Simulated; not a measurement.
Run report: CHBNSi, geometry relaxation

CHBNSi, multiplicity 2, computed with UKS PBE-D4/def2-SVP.

Figures and captions count atoms from 1; the log counts them from 0 in places.

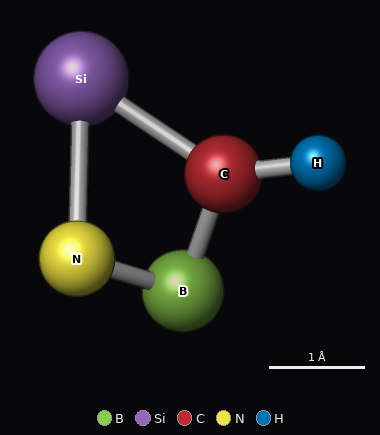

The starting structure (ball-and-stick view, seen at a tilt). Bond lengths as drawn: B–C 1.38 Å, B–N 1.37 Å, C–H 1.09 Å, C–Si 1.84 Å and N–Si 2.00 Å.

### The input
```yaml
crystal:
  periodic: [false, false, false]
  atoms:
    - {symbol: B, position_ang: [-0.522967, 0.952124, -0.262444]}
    - {symbol: Si, position_ang: [-0.079292, -0.887398, 1.332370]}
    - {symbol: C, position_ang: [0.514933, 0.048890, -0.134603]}
    - {symbol: N, position_ang: [-1.271318, -0.191239, -0.113240]}
    - {symbol: H, position_ang: [1.358634, 0.077633, -0.822084]}
basis:
  gaussian: {orbitals: def2-SVP}
magnetization: {spin_polarized: true, initial_magnetization: 1}
hamiltonian: {xc: pbe, dispersion: d4}
relax: {f_tol: 0.03, max_steps: 250}
```

Machine: 2 threads of Arm Neoverse V1, 23 GiB of memory available, shared host.

Launched with:
```bash
dft run in.yaml --threads 2 --pin off --events-out ev --progress --plain --max-ram 4352MiB
```

### The program's output
```
Functional definition: PBE
  name "PBE"
  cite "Perdew, Burke & Ernzerhof, Phys. Rev. Lett. 77, 3865 (1996) doi:10.1103/PhysRevLett.77.3865"
  parent pbe
  parameter kappa = 0.804
  parameter beta = 0.06672455060314922
  exchange = pbe_x(kappa = kappa, mu = beta*pi^2/3)
  correlation = pbe_c(beta = beta)
738 factors; their error is unknown
mean field evaluation 1: about -11060.1331 eV, gradient 5.7e1 eV
mean field evaluation 2: about -10928.0085 eV, gradient 1.3e2 eV
mean field evaluation 4: about -11071.4160 eV, gradient 3.8e1 eV
mean field evaluation 8: about -11079.1770 eV, gradient 5.0e-1 eV
mean field evaluation 16: about -11079.1253 eV, gradient 2.6e-3 eV
mean field -11079.12534120 eV, -407.1503465882 hartree, gradient 5.2e-5 eV, S^2 0.759204; 1 other end points of the search recorded, 0 dependent functions left out
the calculation of the forces begins
reference -11079.12537083 eV, -407.1503476771 hartree; 17, 16 occupied and 48, 49 virtual orbitals, 738 factors
relax step   1: F+E_penalty+E_count = -11079.25477777 eV  Δ(F+E_penalty+E_count) = +0.000e0 eV  max|allowed force component| = 4.645e0 eV/Å  Δτ_max = 0.0000 Å  (48 SCF iters, accepted)
these checks for a lower state are left out or cut short: starts, cluster_reference, orbital_swaps, neighbouring_geometries, increment
738 factors; their error is unknown
mean field evaluation 32: about -11079.7621 eV, gradient 6.3e-5 eV
mean field -11079.76205452 eV, -407.1737453711 hartree, gradient 1.7e-5 eV, S^2 0.757573; 0 other end points of the search recorded, 0 dependent functions left out
the calculation of the forces begins
reference -11079.76208467 eV, -407.1737464792 hartree; 17, 16 occupied and 48, 49 virtual orbitals, 738 factors
relax step   2: F+E_penalty+E_count = -11079.89287128 eV  Δ(F+E_penalty+E_count) = -6.381e-1 eV  max|allowed force component| = 2.250e0 eV/Å  Δτ_max = 0.1643 Å  (41 SCF iters, accepted)
these checks for a lower state are left out or cut short: starts, cluster_reference, orbital_swaps, neighbouring_geometries, increment
738 factors; their error is unknown
mean field -11079.93744980 eV, -407.1801910287 hartree, gradient 2.0e-5 eV, S^2 0.757036; 0 other end points of the search recorded, 0 dependent functions left out
the calculation of the forces begins
reference -11079.93748001 eV, -407.1801921389 hartree; 17, 16 occupied and 48, 49 virtual orbitals, 738 factors
relax step   3: F+E_penalty+E_count = -11080.06879593 eV  Δ(F+E_penalty+E_count) = -1.759e-1 eV  max|allowed force component| = 6.143e-1 eV/Å  Δτ_max = 0.0513 Å  (36 SCF iters, accepted)
these checks for a lower state are left out or cut short: starts, cluster_reference, orbital_swaps, neighbouring_geometries, increment
738 factors; their error is unknown
mean field -11079.96038414 eV, -407.1810338504 hartree, gradient 1.3e-5 eV, S^2 0.756672; 0 other end points of the search recorded, 0 dependent functions left out
the calculation of the forces begins
reference -11079.96041426 eV, -407.1810349571 hartree; 17, 16 occupied and 48, 49 virtual orbitals, 738 factors
relax step   4: F+E_penalty+E_count = -11080.09159345 eV  Δ(F+E_penalty+E_count) = -2.280e-2 eV  max|allowed force component| = 1.961e-1 eV/Å  Δτ_max = 0.0285 Å  (36 SCF iters, accepted)
these checks for a lower state are left out or cut short: starts, cluster_reference, orbital_swaps, neighbouring_geometries, increment
738 factors; their error is unknown
mean field -11079.96200517 eV, -407.1810934219 hartree, gradient 1.3e-5 eV, S^2 0.756722; 0 other end points of the search recorded, 0 dependent functions left out
the calculation of the forces begins
reference -11079.96203526 eV, -407.1810945279 hartree; 17, 16 occupied and 48, 49 virtual orbitals, 738 factors
relax step   5: F+E_penalty+E_count = -11080.09346606 eV  Δ(F+E_penalty+E_count) = -1.873e-3 eV  max|allowed force component| = 7.494e-2 eV/Å  Δτ_max = 0.0073 Å  (37 SCF iters, accepted)
these checks for a lower state are left out or cut short: starts, cluster_reference, orbital_swaps, neighbouring_geometries, increment
738 factors; their error is unknown
mean field -11079.96235819 eV, -407.1811063953 hartree, gradient 1.1e-5 eV, S^2 0.756686; 0 other end points of the search recorded, 0 dependent functions left out
the calculation of the forces begins
reference -11079.96238827 eV, -407.1811075006 hartree; 17, 16 occupied and 48, 49 virtual orbitals, 738 factors
relax step   6: F+E_penalty+E_count = -11080.09382272 eV  Δ(F+E_penalty+E_count) = -3.567e-4 eV  max|allowed force component| = 3.314e-2 eV/Å  Δτ_max = 0.0046 Å  (37 SCF iters, accepted)
these checks for a lower state are left out or cut short: starts, cluster_reference, orbital_swaps, neighbouring_geometries, increment
738 factors; their error is unknown
mean field evaluation 64: about -11080.0166 eV, gradient 1.9e-1 eV
mean field -11079.96252156 eV, -407.1811123990 hartree, gradient 2.4e-5 eV, S^2 0.756597; 0 other end points of the search recorded, 0 dependent functions left out
the calculation of the forces begins
reference -11079.96255164 eV, -407.1811135044 hartree; 17, 16 occupied and 48, 49 virtual orbitals, 738 factors
relax step   7: F+E_penalty+E_count = -11080.09385189 eV  Δ(F+E_penalty+E_count) = -2.917e-5 eV  max|allowed force component| = 3.824e-2 eV/Å  Δτ_max = 0.0027 Å  (31 SCF iters, accepted)
these checks for a lower state are left out or cut short: starts, cluster_reference, orbital_swaps, neighbouring_geometries, increment
738 factors; their error is unknown
mean field -11079.96252328 eV, -407.1811124621 hartree, gradient 1.8e-5 eV, S^2 0.756621; 0 other end points of the search recorded, 0 dependent functions left out
the calculation of the forces begins
reference -11079.96255335 eV, -407.1811135674 hartree; 17, 16 occupied and 48, 49 virtual orbitals, 738 factors
relax step   8: F+E_penalty+E_count = -11080.09387990 eV  Δ(F+E_penalty+E_count) = -2.801e-5 eV  max|allowed force component| = 4.715e-3 eV/Å  Δτ_max = 0.0013 Å  (28 SCF iters, accepted)
738 factors; their error is unknown
mean field evaluation 96: about -11079.9625 eV, gradient 1.1e-4 eV
```

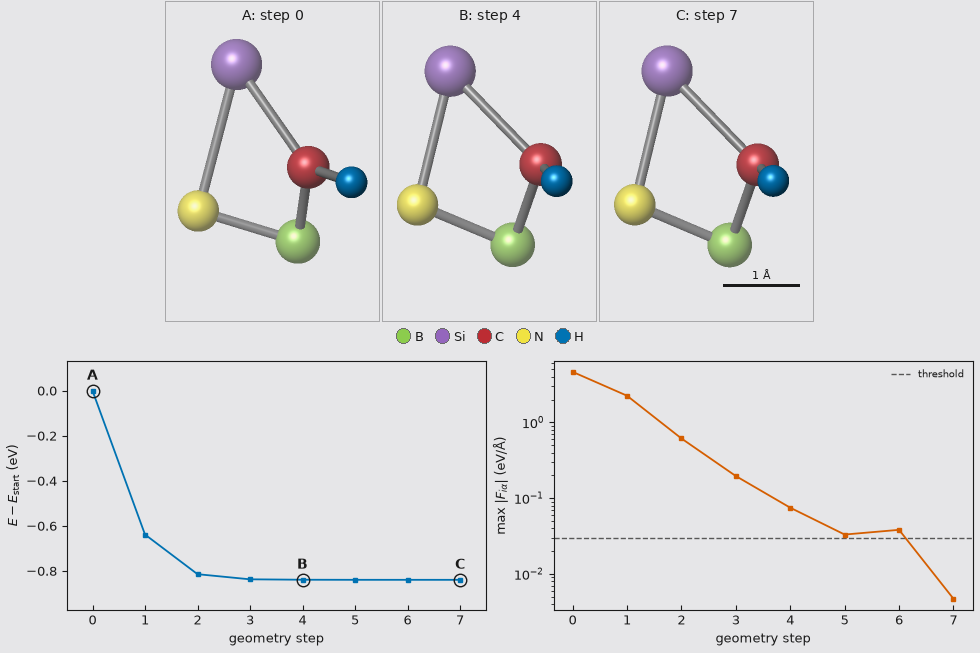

Frames of the relaxation (ball-and-stick view, seen at a tilt) above the curves, on which the letters mark them (the first geometry is step 0 here and step 1 in the log).

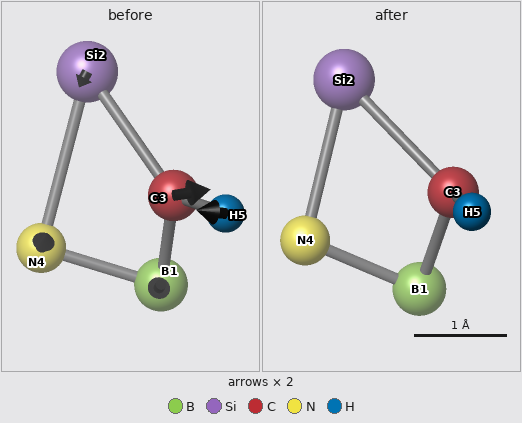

Before (left) and after (right) the relaxation, at one scale (ball-and-stick view, seen at a tilt). The black arrows give the displacements, magnified 2 times. Over 7 geometry steps the energy falls by 0.839 eV. The largest force component goes from 4.6 to 0.0047 eV/Å. C3 moves most after the best rigid fit: 0.22 Å. By element the largest moves are C 0.22 Å, H 0.18 Å, B 0.16 Å, N 0.15 Å, Si 0.10 Å. Among the contacts that change: Si2–N4 1.999 → 1.814 Å, B1–C3 1.382 → 1.531 Å, Si2–C3 1.839 → 1.869 Å, B1–N4 1.375 → 1.401 Å. Among the angles that change: Si2–C3–H5 140.1° → 128.5°, B1–C3–Si2 99.4° → 92.1°, B1–N4–Si2 92.5° → 98.9°. (Atoms are counted from 1 in the order of the input.)

```
mean field -11079.96252328 eV, -407.1811124621 hartree, gradient 1.8e-5 eV, S^2 0.756621; 1 other end points of the search recorded, 0 dependent functions left out
the calculation of the forces begins
reference -11079.96255335 eV, -407.1811135674 hartree; 17, 16 occupied and 48, 49 virtual orbitals, 738 factors
Total energy: -11080.09390997 eV, -407.1859408341 hartree
Atom 0 at    -0.642212     1.034567    -0.199526 Å, force    -0.002639     0.002913     0.001474 eV/Å
Atom 1 at    -0.144115    -0.882352     1.256638 Å, force    -0.000679    -0.000385     0.002938 eV/Å
Atom 2 at     0.635936     0.205427    -0.047841 Å, force     0.004715    -0.000433    -0.000760 eV/Å
Atom 3 at    -1.147305    -0.269796    -0.125223 Å, force    -0.000414    -0.001573    -0.002846 eV/Å
Atom 4 at     1.297685    -0.087835    -0.884050 Å, force    -0.000983    -0.000523    -0.000805 eV/Å
Dipole moment:     0.249797    -0.145602     0.086684 e Å
```

### Trajectory as extended XYZ (Å, eV, eV/Å), 8 frames, from step=1 to step=8
```
5
Properties=species:S:1:pos:R:3:forces:R:3 step=1 energy=-11079.25478
B    -0.5230    0.9521   -0.2624   -4.1672   3.9967   0.3205
Si   -0.0793   -0.8874    1.3324   -0.8883   0.6730  -1.0012
C     0.5149    0.0489   -0.1346    4.6453  -2.3142   1.1802
N    -1.2713   -0.1912   -0.1132    0.1515  -1.3591   0.2988
H     1.3586    0.0776   -0.8221    0.2587  -0.9964  -0.7983
5
Properties=species:S:1:pos:R:3:forces:R:3 step=2 energy=-11079.89287
B    -0.5965    1.0120   -0.1750   -1.7559   0.6865  -0.2366
Si   -0.1140   -0.8643    1.3162   -0.7971   0.1444  -0.8821
C     0.5937    0.1596   -0.0422    2.2502  -0.9883  -1.0456
N    -1.1985   -0.2603   -0.1893    0.9763   0.0580   1.1443
H     1.3153   -0.0470   -0.9098   -0.6735   0.0994   1.0200
5
Properties=species:S:1:pos:R:3:forces:R:3 step=3 energy=-11080.06880
B    -0.6303    1.0279   -0.1894   -0.3923  -0.0762  -0.0498
Si   -0.1329   -0.8704    1.2737   -0.3753  -0.0320  -0.2376
C     0.6240    0.1795   -0.0454    0.6143  -0.0659  -0.5565
N    -1.1751   -0.2673   -0.1441    0.4701   0.1245   0.4181
H     1.3143   -0.0697   -0.8947   -0.3168   0.0497   0.4258
5
Properties=species:S:1:pos:R:3:forces:R:3 step=4 energy=-11080.09159
B    -0.6410    1.0306   -0.1938    0.0249  -0.0598  -0.0379
Si   -0.1466   -0.8726    1.2543   -0.0012  -0.1861   0.1961
C     0.6391    0.1960   -0.0468   -0.0294   0.1592  -0.1335
N    -1.1536   -0.2722   -0.1259    0.0200   0.1073  -0.0518
H     1.3022   -0.0818   -0.8879   -0.0143  -0.0206   0.0271
5
Properties=species:S:1:pos:R:3:forces:R:3 step=5 energy=-11080.09347
B    -0.6416    1.0323   -0.1982    0.0311  -0.0325  -0.0028
Si   -0.1451   -0.8791    1.2573   -0.0093  -0.0401   0.0248
C     0.6386    0.2002   -0.0475   -0.0659   0.0749  -0.0178
N    -1.1522   -0.2698   -0.1255    0.0366   0.0224   0.0029
H     1.3003   -0.0835   -0.8862    0.0074  -0.0248  -0.0072
5
Properties=species:S:1:pos:R:3:forces:R:3 step=6 energy=-11080.09382
B    -0.6421    1.0334   -0.1996    0.0147   0.0111   0.0018
Si   -0.1446   -0.8819    1.2571   -0.0022   0.0023  -0.0095
C     0.6378    0.2048   -0.0471   -0.0331   0.0068  -0.0018
N    -1.1490   -0.2695   -0.1254    0.0151  -0.0143   0.0091
H     1.2979   -0.0867   -0.8851    0.0055  -0.0059   0.0004
5
Properties=species:S:1:pos:R:3:forces:R:3 step=7 energy=-11080.09385
B    -0.6425    1.0353   -0.1985    0.0025  -0.0382  -0.0033
Si   -0.1441   -0.8818    1.2570   -0.0022  -0.0013  -0.0053
C     0.6355    0.2049   -0.0485   -0.0058   0.0108   0.0051
N    -1.1471   -0.2704   -0.1259    0.0099   0.0277   0.0046
H     1.2982   -0.0881   -0.8841   -0.0043   0.0009  -0.0011
5
Properties=species:S:1:pos:R:3:forces:R:3 step=8 energy=-11080.09388
B    -0.6422    1.0346   -0.1995   -0.0026   0.0029   0.0015
Si   -0.1441   -0.8824    1.2566   -0.0007  -0.0004   0.0029
C     0.6359    0.2054   -0.0478    0.0047  -0.0004  -0.0008
N    -1.1473   -0.2698   -0.1252   -0.0004  -0.0016  -0.0028
H     1.2977   -0.0878   -0.8841   -0.0010  -0.0005  -0.0008
```

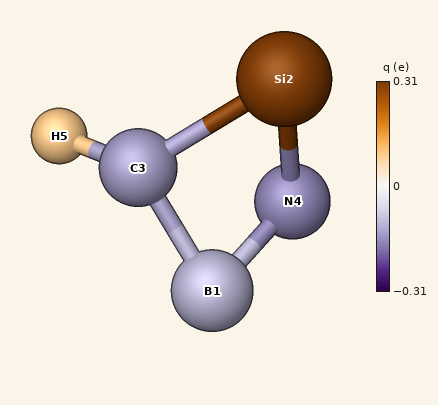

Mulliken charges, as the colour of each atom (ball-and-stick view, seen at a tilt; atoms are numbered from 1 in the order of the input). By element: B −0.10, Si +0.30, C −0.13, N −0.16 and H +0.09 e.

### Summary

- outcome: converged
- total energy: −11080.0939 eV
- mean-field energy: −11079.9626 eV
- dispersion energy: −0.1314 eV
- ⟨S²⟩: 0.757
- SCF solution under orbital rotations: stable
- largest force (length of the vector) at the end: 0.005 eV/Å
- dipole moment: 1.45 D
- wall time: 14 s (CPU time 27 s)
- peak memory: 0.17 GiB
